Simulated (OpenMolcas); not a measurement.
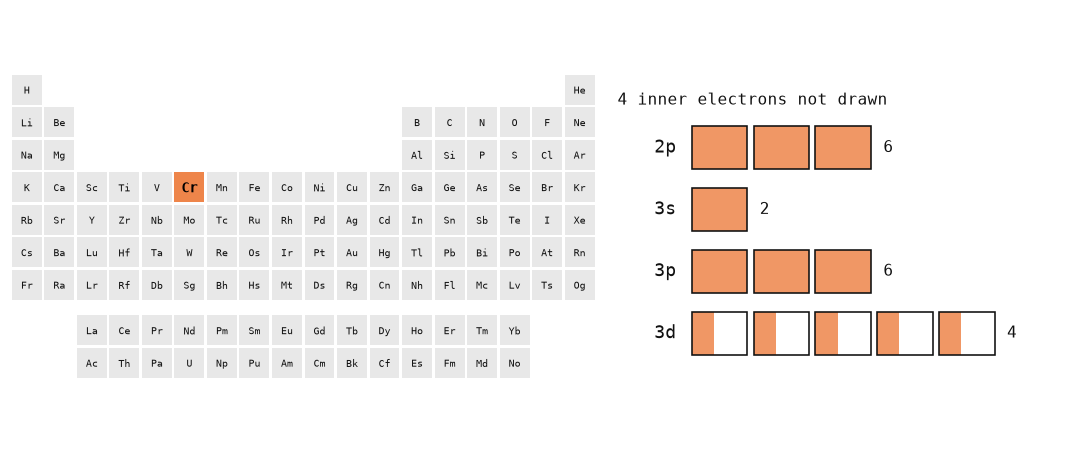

**Figure 1.** Left, the place of chromium in the periodic table; right, the outer shells of the leading configuration of the lowest level: a box for each of the 2l + 1 orbitals, shaded by the share of the shell that is filled, with the electron count at the right.

Multiconfigurational calculation: Cr²⁺ (part 1 of 2)

System: Cr²⁺, among 6 point charges of −2 e at 1.66 Å, octahedron (Oh), whose field is part of the energies.
Method: state-averaged CASSCF, active space 4 electrons in the shell 3d, basis ANO-RCC-VDZP, DKH2 scalar Hamiltonian, spin-orbit coupling by RASSI with atomic mean-field integrals (OpenMolcas).

The input:
```
&GATEWAY
Coord
1

Cr 0.0 0.0 0.0
Basis=ANO-RCC-VDZP
Group=XYZ
NoMove
AngMom=0.0 0.0 0.0
AMFI
XField
3 Angstrom 0
1.660000 0.000000 0.000000 -2.000000
0.000000 1.660000 0.000000 -2.000000
0.000000 0.000000 1.660000 -2.000000
&SEWARD
&RASSCF
FileOrb=start.orb
Symmetry=1
Spin=5
nActEl=4 0 0
Inactive=3 6
Ras2=5 0
CIRoot=5 5 1
SDav=5
CIMx=300
Iter=120 100
PrWF=0.3
OrbListing=Nothing
MaxOrb=0
>>> COPY $Project.JobIph JOB001
&RASSCF
FileOrb=start.orb
Symmetry=1
Spin=3
nActEl=4 0 0
Inactive=3 6
Ras2=5 0
CIRoot=45 45 1
SDav=45
CIMx=300
Iter=120 100
PrWF=0.3
OrbListing=Nothing
MaxOrb=0
>>> COPY $Project.JobIph JOB002
&RASSCF
FileOrb=start.orb
Symmetry=1
Spin=1
nActEl=4 0 0
Inactive=3 6
Ras2=5 0
CIRoot=50 50 1
SDav=50
CIMx=300
Iter=120 100
PrWF=0.3
OrbListing=Nothing
MaxOrb=0
>>> COPY $Project.JobIph JOB003
&RASSI
NrOfJobIphs=3 5 45 50
1 2 3 4 5
1 2 3 4 5 6 7 8 9 10 11 12 13 14 15 16 17 18 19 20 21 22 23 24 25 26 27
28 29 30 31 32 33 34 35 36 37 38 39 40 41 42 43 44 45
1 2 3 4 5 6 7 8 9 10 11 12 13 14 15 16 17 18 19 20 21 22 23 24 25 26 27
28 29 30 31 32 33 34 35 36 37 38 39 40 41 42 43 44 45 46 47 48 49 50
IphNames
JOB001
JOB002
JOB003
EJob
SpinOrbit
DIPRint=1.0
SOCoupling=1000.0
Subsets=2
Property=9
'ANGMOM' 1 'ANGMOM' 2 'ANGMOM' 3 'MLTPL  1' 1 'MLTPL  1' 2 'MLTPL  1' 3
'AMFI' 1 'AMFI' 2 'AMFI' 3
SOProperty=3
'ANGMOM' 1 'ANGMOM' 2 'ANGMOM' 3
```

The file start.orb holds starting orbitals from an earlier step. A driver script formed the levels outside the program, from RASSI's spin-orbit matrix and the active-space energies, averaged over the components of each term or state.

Hardware: 1 thread of Arm Neoverse V1, 24 GiB of memory available, shared host.

Launched with:
```bash
OMP_NUM_THREADS=1 MOLCAS_MEM=1689 MOLCAS_PROJECT=a pymolcas a.inp > a.log  # once for each step of the input, in one work folder
```

Log (extracts):
```
--- SEWARD ---
Basis set label: CR.ANO-RCC...5S4P2D1F.

      Electronic valence basis set:
      ------------------
      Associated Effective Charge  24.000000 au
      Associated Actual Charge     24.000000 au
      Nuclear Model: Point charge

      Shell  nPrim  nBasis  Cartesian Spherical Contaminant
         s      21       5        X
         p      15       4        X
         d      10       2                 X
         f       6       1                 X
                  Relativistic Douglas-Kroll-Hess integrals:
                    - DKH order of Hamiltonian: 2
                    - DKH order of Properties : 0
                  Atomic mean-field integrals
--- RASSCF ---
Wave function specifications:
      -----------------------------

      Number of closed shell electrons          18
      Number of electrons in active shells       4
      Max number of holes in RAS1 space          0
      Max nr of electrons in RAS3 space          0
      Number of inactive orbitals                9
      Number of active orbitals                  5
      Number of secondary orbitals              20
      Spin quantum number                      2.0
      State symmetry                             1
Orbital specifications:
      -----------------------

      Symmetry species                           1   2
                                                ag  au
      Frozen orbitals                            0   0
      Inactive orbitals                          3   6
      Active orbitals                            5   0
      RAS1 orbitals                              0   0
      RAS2 orbitals                              5   0
      RAS3 orbitals                              0   0
      Secondary orbitals                         7  13
      Deleted orbitals                           0   0
      Number of basis functions                 15  19
      Number of CSFs                             5
      Number of root(s) required                 5
      Iter CI   SX   CI       RASSCF       Energy    max ROT     max BLB   max BLB  Level Ln srch  Step   QN
          iter iter root      energy       change     param      element    value   shift minimum  type update
 Nr of preliminary CI iterations:   1
      Total energies have been shifted. Add                -1000.00 au
        1   1    7    0   -56.52059275    0.00E+00  -1.04E-01*   4  10 2 -1.73E-01*  0.74   0.00    SX    NO
        2   1    7    0   -56.57095886   -5.04E-02*  2.61E-02    6  12 2  7.10E-02*  0.85   0.00    SX    NO
        3   1    6    0   -56.57798871   -7.03E-03* -1.73E-02    8  15 1  2.64E-02*  0.82   0.00    SX    NO
        4   1    6    0   -56.57961033   -1.62E-03* -7.17E-03    8  15 1  1.09E-02*  0.83   0.00    SX    NO
        5   1    5    0   -56.58006703   -4.57E-04* -7.82E-03    6  13 1  6.36E-03*  0.83   2.13    LS   YES
        6   1    6    0   -56.58024535   -1.78E-04* -1.46E-03    5  11 2 -5.61E-03*  0.83   1.03    QN   YES
        7   1    5    0   -56.58026073   -1.54E-05* -3.14E-04    8  15 1 -5.46E-04*  0.83   0.91    QN   YES
        8   1    5    0   -56.58026168   -9.50E-07*  1.38E-04    3  10 1 -1.85E-04*  0.83   1.44    LS   YES
        9   1    5    0   -56.58026178   -9.73E-08*  3.65E-05    6  12 2 -2.84E-04*  0.83   1.00    QN   YES
       10   1    4    0   -56.58026182   -4.76E-08* -6.88E-06    5   8 2  3.82E-05   0.83   1.17    QN   YES
       11   1    3    0   -56.58026182   -1.51E-09   1.70E-06    6   9 2  7.07E-06   0.83   1.09    QN   YES
      Convergence after 11 iterations
       12   1    3    0   -56.58026182   -6.28E-11   1.70E-06    6  12 2  2.61E-06   0.83   1.09    QN   YES
      Natural orbitals and occupation numbers for root  1
      sym 1:   1.000000   1.000000   1.000000   1.000000  -0.000000
      Natural orbitals and occupation numbers for root  2
      sym 1:   1.000000   1.000000  -0.000000   1.000000   1.000000
      Natural orbitals and occupation numbers for root  3
      sym 1:  -0.000000   1.000000   1.000000   1.000000   1.000000
::    RASSCF root number  1 Total energy:  -1056.62480007
::    RASSCF root number  2 Total energy:  -1056.62480007
::    RASSCF root number  3 Total energy:  -1056.55056966
::    RASSCF root number  4 Total energy:  -1056.55056966
::    RASSCF root number  5 Total energy:  -1056.55056966
--- RASSCF ---
Wave function specifications:
      -----------------------------

      Number of closed shell electrons          18
      Number of electrons in active shells       4
      Max number of holes in RAS1 space          0
      Max nr of electrons in RAS3 space          0
      Number of inactive orbitals                9
      Number of active orbitals                  5
      Number of secondary orbitals              20
      Spin quantum number                      1.0
      State symmetry                             1
Orbital specifications:
      -----------------------

      Symmetry species                           1   2
                                                ag  au
      Frozen orbitals                            0   0
      Inactive orbitals                          3   6
      Active orbitals                            5   0
      RAS1 orbitals                              0   0
      RAS2 orbitals                              5   0
      RAS3 orbitals                              0   0
      Secondary orbitals                         7  13
      Deleted orbitals                           0   0
      Number of basis functions                 15  19
      Number of CSFs                            45
      Number of root(s) required                45
      Iter CI   SX   CI       RASSCF       Energy    max ROT     max BLB   max BLB  Level Ln srch  Step   QN
          iter iter root      energy       change     param      element    value   shift minimum  type update
 Nr of preliminary CI iterations:   1
      Total energies have been shifted. Add                -1000.00 au
        1   1    4    0   -56.44924553    0.00E+00  -1.34E-02    6  13 1 -2.03E-02*  0.80   0.00    SX    NO
        2   1    6    0   -56.45041517   -1.17E-03*  2.65E-03    4  12 2 -1.47E-02*  0.79   0.00    SX    NO
        3   1    5    0   -56.45057906   -1.64E-04* -1.85E-03    6  13 1 -2.80E-03*  0.79   0.00    SX    NO
        4   1    5    0   -56.45060573   -2.67E-05* -6.11E-04    4  12 2 -1.76E-03*  0.79   0.00    SX    NO
        5   1    5    0   -56.45061035   -4.62E-06* -4.14E-04    3  10 1 -5.30E-04*  0.79   1.68    LS   YES
        6   1    5    0   -56.45061125   -9.04E-07*  1.27E-04    4  12 2  3.85E-04*  0.79   1.00    QN   YES
        7   1    4    0   -56.45061135   -9.95E-08* -2.50E-05    4   9 2  4.69E-05   0.79   0.85    QN   YES
        8   1    4    0   -56.45061136   -5.36E-09  -7.32E-06    4  12 2  9.42E-06   0.79   1.14    QN   YES
      Convergence after  8 iterations
        9   1    4    0   -56.45061136   -3.79E-10  -7.32E-06    4  12 2  5.05E-06   0.79   1.14    QN   YES
      Natural orbitals and occupation numbers for root  1
      sym 1:   0.997748   1.945788   0.038755   1.001994   0.015714
      Natural orbitals and occupation numbers for root  2
      sym 1:   1.950330   1.006027   0.014474   0.993409   0.035760
      Natural orbitals and occupation numbers for root  3
      sym 1:   0.995212   1.004236   0.015099   1.950543   0.034910
::    RASSCF root number  1 Total energy:  -1056.59933659
::    RASSCF root number  2 Total energy:  -1056.59933659
::    RASSCF root number  3 Total energy:  -1056.59933659
::    RASSCF root number  4 Total energy:  -1056.54010704
::    RASSCF root number  5 Total energy:  -1056.54010704
::    RASSCF root number  6 Total energy:  -1056.54010704
::    RASSCF root number  7 Total energy:  -1056.53880502
::    RASSCF root number  8 Total energy:  -1056.53880502
::    RASSCF root number  9 Total energy:  -1056.53606234
::    RASSCF root number 10 Total energy:  -1056.53606234
::    RASSCF root number 11 Total energy:  -1056.53606234
::    RASSCF root number 12 Total energy:  -1056.52537046
::    RASSCF root number 13 Total energy:  -1056.52388313
::    RASSCF root number 14 Total energy:  -1056.50455072
::    RASSCF root number 15 Total energy:  -1056.50455072
::    RASSCF root number 16 Total energy:  -1056.48200308
::    RASSCF root number 17 Total energy:  -1056.48200308
::    RASSCF root number 18 Total energy:  -1056.48200308
::    RASSCF root number 19 Total energy:  -1056.46968644
::    RASSCF root number 20 Total energy:  -1056.46968644
::    RASSCF root number 21 Total energy:  -1056.46968644
::    RASSCF root number 22 Total energy:  -1056.45338708
::    RASSCF root number 23 Total energy:  -1056.45338708
::    RASSCF root number 24 Total energy:  -1056.45338708
::    RASSCF root number 25 Total energy:  -1056.44600846
::    RASSCF root number 26 Total energy:  -1056.44600846
::    RASSCF root number 27 Total energy:  -1056.44600846
::    RASSCF root number 28 Total energy:  -1056.44182313
::    RASSCF root number 29 Total energy:  -1056.44182313
::    RASSCF root number 30 Total energy:  -1056.42313156
--- RASSCF ---
Wave function specifications:
      -----------------------------

      Number of closed shell electrons          18
      Number of electrons in active shells       4
      Max number of holes in RAS1 space          0
      Max nr of electrons in RAS3 space          0
      Number of inactive orbitals                9
      Number of active orbitals                  5
      Number of secondary orbitals              20
      Spin quantum number                      0.0
      State symmetry                             1
Orbital specifications:
      -----------------------

      Symmetry species                           1   2
                                                ag  au
      Frozen orbitals                            0   0
      Inactive orbitals                          3   6
      Active orbitals                            5   0
      RAS1 orbitals                              0   0
      RAS2 orbitals                              5   0
      RAS3 orbitals                              0   0
      Secondary orbitals                         7  13
      Deleted orbitals                           0   0
      Number of basis functions                 15  19
      Number of CSFs                            50
      Number of root(s) required                50
      Iter CI   SX   CI       RASSCF       Energy    max ROT     max BLB   max BLB  Level Ln srch  Step   QN
          iter iter root      energy       change     param      element    value   shift minimum  type update
 Nr of preliminary CI iterations:   1
      Total energies have been shifted. Add                -1000.00 au
        1   1    4    0   -56.38646026    0.00E+00   5.34E-03    6  13 1 -8.09E-03*  0.77   0.00    SX    NO
        2   1    6    0   -56.38674391   -2.84E-04*  9.93E-04    4  12 2 -7.36E-03*  0.77   0.00    SX    NO
        3   1    5    0   -56.38678303   -3.91E-05*  7.42E-04    6  13 1 -1.12E-03*  0.77   0.00    SX    NO
        4   1    5    0   -56.38678918   -6.15E-06*  2.31E-04    4  12 2 -8.64E-04*  0.77   0.00    SX    NO
        5   1    5    0   -56.38679021   -1.03E-06*  1.46E-04    3  10 1 -2.31E-04*  0.77   1.63    LS   YES
        6   1    5    0   -56.38679040   -1.83E-07* -6.60E-05    4  12 2  2.11E-04*  0.77   1.00    QN   YES
        7   1    5    0   -56.38679043   -3.50E-08*  1.19E-05    4   9 2  2.17E-05   0.77   0.85    QN   YES
        8   1    5    0   -56.38679043   -1.66E-09   3.21E-06    4  12 2  5.11E-06   0.77   1.11    QN   YES
      Convergence after  8 iterations
        9   1    5    0   -56.38679043   -1.09E-10   3.21E-06    4  12 2  2.69E-06   0.77   1.11    QN   YES
      Natural orbitals and occupation numbers for root  1
      sym 1:   1.888735   0.998883   0.027172   0.998881   0.086329
      Natural orbitals and occupation numbers for root  2
      sym 1:   0.971445   1.916158   0.071570   1.027962   0.012865
      Natural orbitals and occupation numbers for root  3
      sym 1:   1.916158   0.971458   0.071570   1.027949   0.012865
::    RASSCF root number  1 Total energy:  -1056.55655035
::    RASSCF root number  2 Total energy:  -1056.55655034
::    RASSCF root number  3 Total energy:  -1056.55655034
::    RASSCF root number  4 Total energy:  -1056.55043024
::    RASSCF root number  5 Total energy:  -1056.55043022
::    RASSCF root number  6 Total energy:  -1056.52199217
::    RASSCF root number  7 Total energy:  -1056.49786137
::    RASSCF root number  8 Total energy:  -1056.49786137
::    RASSCF root number  9 Total energy:  -1056.49786137
::    RASSCF root number 10 Total energy:  -1056.49701572
::    RASSCF root number 11 Total energy:  -1056.48843172
::    RASSCF root number 12 Total energy:  -1056.48843172
::    RASSCF root number 13 Total energy:  -1056.48843171
::    RASSCF root number 14 Total energy:  -1056.47255836
::    RASSCF root number 15 Total energy:  -1056.47255828
::    RASSCF root number 16 Total energy:  -1056.42171961
::    RASSCF root number 17 Total energy:  -1056.42171961
::    RASSCF root number 18 Total energy:  -1056.42171960
::    RASSCF root number 19 Total energy:  -1056.41882110
::    RASSCF root number 20 Total energy:  -1056.41379394
::    RASSCF root number 21 Total energy:  -1056.41379394
::    RASSCF root number 22 Total energy:  -1056.41379391
::    RASSCF root number 23 Total energy:  -1056.41302364
::    RASSCF root number 24 Total energy:  -1056.41302364
::    RASSCF root number 25 Total energy:  -1056.40997128
::    RASSCF root number 26 Total energy:  -1056.40997128
::    RASSCF root number 27 Total energy:  -1056.40997128
::    RASSCF root number 28 Total energy:  -1056.40061385
::    RASSCF root number 29 Total energy:  -1056.36832234
::    RASSCF root number 30 Total energy:  -1056.36832234
```

(Continued in part 2.) Outcome of the run: converged.

Time and hardware: the OpenMolcas run behind this took 23 s (wall time) on one thread of Arm Neoverse V1. The machine was shared, so the time is rough.
